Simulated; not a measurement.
# BFH₄N₂Si: single points with varied inputs, part 2 of 2

Gaussian basis; the settings change from run to run.

**7. MP2/x2c-TZVPPall**

Options: charge -1, multiplicity 2, correlated electrons set to all, high accuracy.

in.yaml

```yaml
crystal:
  periodic: [false, false, false]
  atoms:
    - {symbol: N, position_ang: [0.911228, 0.488710, -1.541438]}
    - {symbol: B, position_ang: [0.242057, 0.168693, -0.364929]}
    - {symbol: N, position_ang: [0.056526, -0.980087, 0.447056]}
    - {symbol: Si, position_ang: [-0.850980, 0.271063, 1.196475]}
    - {symbol: F, position_ang: [-2.444997, 0.106487, 1.212673]}
    - {symbol: H, position_ang: [1.439093, -0.177842, -2.078929]}
    - {symbol: H, position_ang: [0.889793, 1.410890, -1.935679]}
    - {symbol: H, position_ang: [0.359617, -1.942376, 0.449076]}
    - {symbol: H, position_ang: [-0.513936, 0.608063, 2.598496]}
basis:
  gaussian: {orbitals: x2c-TZVPPall}
total_charge: -1
magnetization: {spin_polarized: true, initial_magnetization: 1}
hamiltonian: {xc: {name: HF}}
correlation: {method: mp2, electrons: all}
accuracy: high
output: {forces: true}
```

Launch:

```sh
$ dft run in.yaml --threads 2 --pin off --events-out ev --progress --plain --max-ram 4352MiB
```

Output:

```text
Functional definition: HF
  name "HF"
  cite "Fock, Z. Phys. 61, 126 (1930) doi:10.1007/BF01340294"
  parent pbe
  exchange = exact_x
  correlation = 0
3801 factors; integrals over basis functions are off by at most 3.8e-8 eV
mean field evaluation 1: about -14286.9975 eV, gradient 2.4e1 eV
mean field evaluation 2: about -14287.0065 eV, gradient 2.4e1 eV
mean field evaluation 4: about -14290.2142 eV, gradient 3.2e0 eV
mean field evaluation 8: about -14290.3666 eV, gradient 2.6e-1 eV
mean field evaluation 16: about -14290.3753 eV, gradient 4.1e-8 eV
mean field evaluation 32: about -14289.7418 eV, gradient 5.3e0 eV
mean field evaluation 64: about -14289.7882 eV, gradient 2.2e0 eV
mean field evaluation 96: about -14290.3753 eV, gradient 8.3e-3 eV
mean field evaluation 128: about -14290.3753 eV, gradient 8.6e-7 eV
mean field -14290.37528587 eV, -525.1616053914 hartree, gradient 2.5e-8 eV, S^2 0.757894; 12 other end points of the search recorded, 0 dependent functions left out
reference -14290.37528587 eV, -525.1616053914 hartree; 24, 23 occupied and 198, 199 virtual orbitals, 3801 factors
second order -30.88012812 eV of doubles, -0.00000000 eV of singles
the calculation of the forces begins
Total energy: -14321.25541399 eV, -526.2964291686 hartree
Relativity: scalar
Atom 0 at     0.911228     0.488710    -1.541438 Å, force     0.339837     0.384242    -0.370526 eV/Å
Atom 1 at     0.242057     0.168693    -0.364929 Å, force    -0.381614    -0.203916    -0.128716 eV/Å
Atom 2 at     0.056526    -0.980087     0.447056 Å, force     0.174350     0.205485    -0.300342 eV/Å
Atom 3 at    -0.850980     0.271063     1.196475 Å, force     0.439820     0.977660     0.879646 eV/Å
Atom 4 at    -2.444997     0.106487     1.212673 Å, force    -1.005724    -0.244557     0.019855 eV/Å
Atom 5 at     1.439093    -0.177842    -2.078929 Å, force     0.250818    -0.469584    -0.154444 eV/Å
Atom 6 at     0.889793     1.410890    -1.935679 Å, force    -0.012759     0.088539    -0.021026 eV/Å
Atom 7 at     0.359617    -1.942376     0.449076 Å, force     0.212041    -0.460534     0.020121 eV/Å
Atom 8 at    -0.513936     0.608063     2.598496 Å, force    -0.016768    -0.277337     0.055433 eV/Å
Dipole moment:    -0.101146     0.351168    -0.086986 e Å
```

Wall time 2.2 min (2 threads of Arm Neoverse V2, shared host); peak memory 1.7 GiB.

Largest force 1.387 eV/Å, ⟨S²⟩ 0.758.

**8. revPBE/aug-cc-pVDZ**

This run has multiplicity 3, D4 dispersion, relativity set to none.

in.yaml: that of step 7 with these lines changed.

```diff
@@ -13,8 +13,5 @@
 basis:
-  gaussian: {orbitals: x2c-TZVPPall}
-total_charge: -1
-magnetization: {spin_polarized: true, initial_magnetization: 1}
-hamiltonian: {xc: {name: HF}}
-correlation: {method: mp2, electrons: all}
-accuracy: high
+  gaussian: {orbitals: aug-cc-pVDZ}
+magnetization: {spin_polarized: true, initial_magnetization: 2}
+hamiltonian: {xc: {name: revPBE}, dispersion: d4, pseudopotentials: {relativity: none}}
 output: {forces: true}
```

Same command.

Output:

```text
Functional definition: revPBE
  name "revPBE"
  cite "Zhang & Yang, Phys. Rev. Lett. 80, 890 (1998) doi:10.1103/PhysRevLett.80.890"
  cite "Perdew, Burke & Ernzerhof, Phys. Rev. Lett. 77, 3865 (1996) doi:10.1103/PhysRevLett.77.3865"
  parameter kappa = 1.245
  parameter beta = 0.06672455060314922
  exchange = pbe_x(kappa = kappa, mu = beta*pi^2/3)
  correlation = pbe_c(beta = beta)
1426 factors; their error is unknown
mean field evaluation 1: about -14289.0132 eV, gradient 7.1e1 eV
mean field evaluation 2: about -14119.6276 eV, gradient 1.7e2 eV
mean field evaluation 4: about -14299.3172 eV, gradient 4.4e1 eV
mean field evaluation 8: about -14310.8432 eV, gradient 4.8e0 eV
mean field evaluation 16: about -14310.9498 eV, gradient 1.4e-1 eV
mean field evaluation 32: about -14310.5577 eV, gradient 5.3e0 eV
mean field evaluation 64: about -14310.8423 eV, gradient 1.1e0 eV
mean field -14310.94991963 eV, -525.9177092360 hartree, gradient 8.9e-6 eV, S^2 2.005233; 6 other end points of the search recorded, 0 dependent functions left out
the calculation of the forces begins
reference -14310.95001959 eV, -525.9177129095 hartree; 24, 22 occupied and 131, 133 virtual orbitals, 1426 factors
Total energy: -14311.48306120 eV, -525.9373018274 hartree
Atom 0 at     0.911228     0.488710    -1.541438 Å, force    -0.055748     0.739219     0.479087 eV/Å
Atom 1 at     0.242057     0.168693    -0.364929 Å, force     1.449874    -2.185675    -4.244262 eV/Å
Atom 2 at     0.056526    -0.980087     0.447056 Å, force    -0.199206     1.381826    -0.247990 eV/Å
Atom 3 at    -0.850980     0.271063     1.196475 Å, force    -0.563103     1.756527     4.237720 eV/Å
Atom 4 at    -2.444997     0.106487     1.212673 Å, force    -1.977539    -0.403631    -0.561020 eV/Å
Atom 5 at     1.439093    -0.177842    -2.078929 Å, force     0.688436    -0.549222    -0.249061 eV/Å
Atom 6 at     0.889793     1.410890    -1.935679 Å, force    -0.053819     0.489879    -0.380893 eV/Å
Atom 7 at     0.359617    -1.942376     0.449076 Å, force     0.396520    -0.823947     0.111908 eV/Å
Atom 8 at    -0.513936     0.608063     2.598496 Å, force     0.314584    -0.404976     0.854509 eV/Å
Dipole moment:     0.406102    -0.049782    -0.544048 e Å
```

It took 14 s on 2 threads of Arm Neoverse V2, shared host; peak memory 0.32 GiB.

Largest force 4.989 eV/Å, dipole 3.27 D, ⟨S²⟩ 2.005.

**9. LC-wPBE/def2-mTZVPP**

Set apart from the defaults: unrestricted orbitals, atoms shaken by 0.15 Å.

in.yaml

```yaml
crystal:
  periodic: [false, false, false]
  atoms:
    - {symbol: N, position_ang: [0.865990, 0.421900, -1.432589]}
    - {symbol: B, position_ang: [0.293238, 0.049011, -0.453357]}
    - {symbol: N, position_ang: [0.325425, -0.764533, 0.179543]}
    - {symbol: Si, position_ang: [-0.863087, 0.306255, 0.950722]}
    - {symbol: F, position_ang: [-2.510748, 0.313860, 1.228835]}
    - {symbol: H, position_ang: [1.257457, -0.226876, -2.145585]}
    - {symbol: H, position_ang: [0.888799, 1.610382, -2.271449]}
    - {symbol: H, position_ang: [0.389611, -1.872076, 0.361558]}
    - {symbol: H, position_ang: [-0.600528, 0.653347, 2.450169]}
basis:
  gaussian: {orbitals: def2-mTZVPP}
magnetization: {spin_polarized: true, initial_magnetization: 0}
hamiltonian: {xc: {name: LC-wPBE}}
output: {forces: true}
```

The command is unchanged.

Output:

```text
Functional definition: LC-wPBE
  name "LC-wPBE"
  cite "Vydrov & Scuseria, J. Chem. Phys. 125, 234109 (2006) doi:10.1063/1.2409292"
  cite "Heyd & Scuseria, J. Chem. Phys. 120, 7274 (2004) doi:10.1063/1.1668634"
  cite "Ernzerhof & Perdew, J. Chem. Phys. 109, 3313 (1998) doi:10.1063/1.476928"
  cite "Perdew, Burke & Ernzerhof, Phys. Rev. Lett. 77, 3865 (1996) doi:10.1103/PhysRevLett.77.3865"
  parent pbe
  parameter omega = 0.4/bohr
  exchange = pbe_x_sr(omega) + exact_x_lr(omega)
  correlation = pbe_c
1110 factors; their error is unknown
466 factors; integrals over basis functions are off by at most 2.6e-5 eV
mean field evaluation 1: about -14288.4745 eV, gradient 6.5e1 eV
mean field evaluation 2: about -14283.0382 eV, gradient 7.3e1 eV
mean field evaluation 4: about -14304.2892 eV, gradient 3.1e0 eV
mean field evaluation 8: about -14304.3235 eV, gradient 1.0e-1 eV
mean field evaluation 16: about -14304.3011 eV, gradient 1.1e-3 eV
mean field -14304.30109842 eV, -525.6733695634 hartree, gradient 8.5e-5 eV, S^2 0.000000; 0 other end points of the search recorded, 0 dependent functions left out
the calculation of the forces begins
reference -14304.30109843 eV, -525.6733695637 hartree; 23, 23 occupied and 115, 115 virtual orbitals, 1110 factors
Total energy: -14304.30109843 eV, -525.6733695637 hartree
Atom 0 at     0.865990     0.421900    -1.432589 Å, force     8.347034     8.876713   -19.037834 eV/Å
Atom 1 at     0.293238     0.049011    -0.453357 Å, force    -6.897467    30.840362   -15.277846 eV/Å
Atom 2 at     0.325425    -0.764533     0.179543 Å, force    -1.501059   -40.265902    29.331908 eV/Å
Atom 3 at    -0.863087     0.306255     0.950722 Å, force    -1.219167     2.665045     2.923641 eV/Å
Atom 4 at    -2.510748     0.313860     1.228835 Å, force     0.930010    -1.000052    -0.989616 eV/Å
Atom 5 at     1.257457    -0.226876    -2.145585 Å, force    -0.191226     0.612349     1.153395 eV/Å
Atom 6 at     0.888799     1.610382    -2.271449 Å, force    -0.631220    -4.767252     4.111628 eV/Å
Atom 7 at     0.389611    -1.872076     0.361558 Å, force     0.690986     3.782829    -0.849472 eV/Å
Atom 8 at    -0.600528     0.653347     2.450169 Å, force     0.472110    -0.744092    -1.365804 eV/Å
Dipole moment:     0.476139    -0.410156    -0.477577 e Å
```

It took 4.3 s on 2 threads of Arm Neoverse V2, shared host; peak memory 0.28 GiB.

Largest force 49.839 eV/Å, dipole 3.79 D, ⟨S²⟩ 0.000.

**10. PBE/def2-TZVP**

Set apart from the defaults: a point charge of 2.00 e beside it.

in.yaml

```yaml
crystal:
  periodic: [false, false, false]
  atoms:
    - {symbol: N, position_ang: [0.911228, 0.488710, -1.541438]}
    - {symbol: B, position_ang: [0.242057, 0.168693, -0.364929]}
    - {symbol: N, position_ang: [0.056526, -0.980087, 0.447056]}
    - {symbol: Si, position_ang: [-0.850980, 0.271063, 1.196475]}
    - {symbol: F, position_ang: [-2.444997, 0.106487, 1.212673]}
    - {symbol: H, position_ang: [1.439093, -0.177842, -2.078929]}
    - {symbol: H, position_ang: [0.889793, 1.410890, -1.935679]}
    - {symbol: H, position_ang: [0.359617, -1.942376, 0.449076]}
    - {symbol: H, position_ang: [-0.513936, 0.608063, 2.598496]}
basis:
  gaussian: {orbitals: def2-TZVP, point_charges: [{charge: 2.00, position_ang: [6.343, 0.561, -0.140]}]}
hamiltonian: {xc: {name: PBE}}
```

Same command.

Output:

```text
Functional definition: PBE
  name "PBE"
  cite "Perdew, Burke & Ernzerhof, Phys. Rev. Lett. 77, 3865 (1996) doi:10.1103/PhysRevLett.77.3865"
  parent pbe
  parameter kappa = 0.804
  parameter beta = 0.06672455060314922
  exchange = pbe_x(kappa = kappa, mu = beta*pi^2/3)
  correlation = pbe_c(beta = beta)
1063 factors; their error is unknown
mean field evaluation 1: about -14292.4595 eV, gradient 9.8e1 eV
mean field evaluation 2: about -14221.2726 eV, gradient 1.8e2 eV
mean field evaluation 4: about -14309.4959 eV, gradient 2.6e1 eV
mean field evaluation 8: about -14310.7614 eV, gradient 2.6e-1 eV
mean field evaluation 16: about -14310.7458 eV, gradient 9.2e-5 eV
mean field -14310.74583717 eV, -525.9102093439 hartree, gradient 3.4e-5 eV, S^2 0.000000; 0 other end points of the search recorded, 0 dependent functions left out
reference -14310.74587860 eV, -525.9102108665 hartree; 23, 23 occupied and 162, 162 virtual orbitals, 1063 factors
Total energy: -14310.74587860 eV, -525.9102108665 hartree
```

Run time: 2 s. Hardware: 2 threads of Arm Neoverse V2, shared host.

**11. All runs side by side**

```tsv
level	charge	multiplicity	geometry	functions	energy (eV)	time
B97/aug-pcseg-2	0	1	relaxed	326	-14319.093	18 s
r2SCAN/aug-cc-pVDZ	-1	2	shaken	155	-14305.575	30 s
wPBEh/def2-mTZVP	0	1	relaxed	110	-14311.974	2.3 s
r2SCAN50/cc-pVDZ	0	1	shaken	94	-14288.165	3.3 s
wB97M-V/def2-TZVPD	0	1	shaken	230	-14317.978	15 s
MP2/x2c-TZVPPall	-1	2	relaxed	222	-14321.255	2.2 min
revPBE/aug-cc-pVDZ	0	3	relaxed	155	-14311.483	14 s
LC-wPBE/def2-mTZVPP	0	1	shaken	138	-14304.301	4.3 s
PBE/def2-TZVP	0	1	relaxed, point charge	185	-14310.746	2 s
```

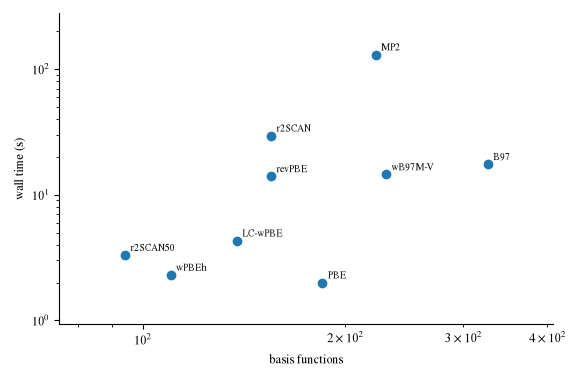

Wall time against the number of basis functions (shared host).

**12. What came out**

This closing draws on all 2 parts.

| quantity | value |
| --- | --- |
| runs | 9 |
| quickest | PBE/def2-TZVP, 2 s |
| slowest | MP2/x2c-TZVPPall, 2.2 min |
| spread of total energies, same state and geometry | 7.1 eV |

MP2/x2c-TZVPPall took 65 times as long as PBE/def2-TZVP. The jobs differ in tasks and options as well as level. The totals spread over 7 eV; they can't be compared across methods or bases. At the PBE0-D4/def2-TZVP geometry and in the same state, runs without warnings or point charges leave forces up to 0.37 eV/Å (wPBEh/def2-mTZVP), against 105.8 eV/Å where the atoms were moved.
